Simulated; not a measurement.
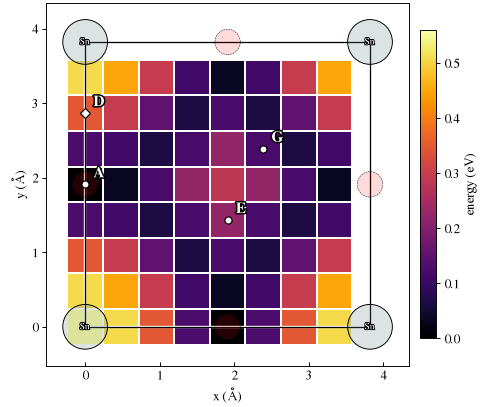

F on a two-dimensional sheet of SnO (4 atoms of substrate and one adsorbate in a 1 × 1 cell). F is moved over the surface cell; relaxed at each place: the height of the adsorbate's atoms; substrate rigid; the origin of the map has the adsorbate above Sn4. Places are given modulo a cell vector. The map is drawn in real space over the plane of the surface. Grid: 8 × 8 points; 15 points were computed and 49 follow by symmetry. Energies are in eV, from the lowest grid point. The magnetic moment jumps between some neighbouring points. With one adsorbate in each 1 × 1 cell, its nearest image is 3.8 Å away, so neighbouring adsorbates interact. Theory: DFT PBE+D3(BJ), scalar-relativistic, plane waves, PAW. Settings: cutoff 420 eV, k-mesh 7×7×1, gaussian smearing 0.05 eV, spin-polarised.

The picture shows one coloured cell a grid point, labelled circles for the atoms of the top layer and small ones for the second layer, the outline of one cell of the plane, lettered points.

Q: Rank the lettered points by energy, lowest first.

A: A (0.000 eV), G (0.122 eV), E (0.224 eV), D (0.345 eV).

PAW datasets: the set soft_1.

A run of the calculation behind this (5 atoms in its input) took 39 min on one thread of Arm Neoverse V2. The command was `dft run input.yaml --threads 1 --pin off --max-ram 3072MiB --backend cpu --events-out ev --progress --plain --runs-dir out`. The host was shared with other jobs. The program was a development build.
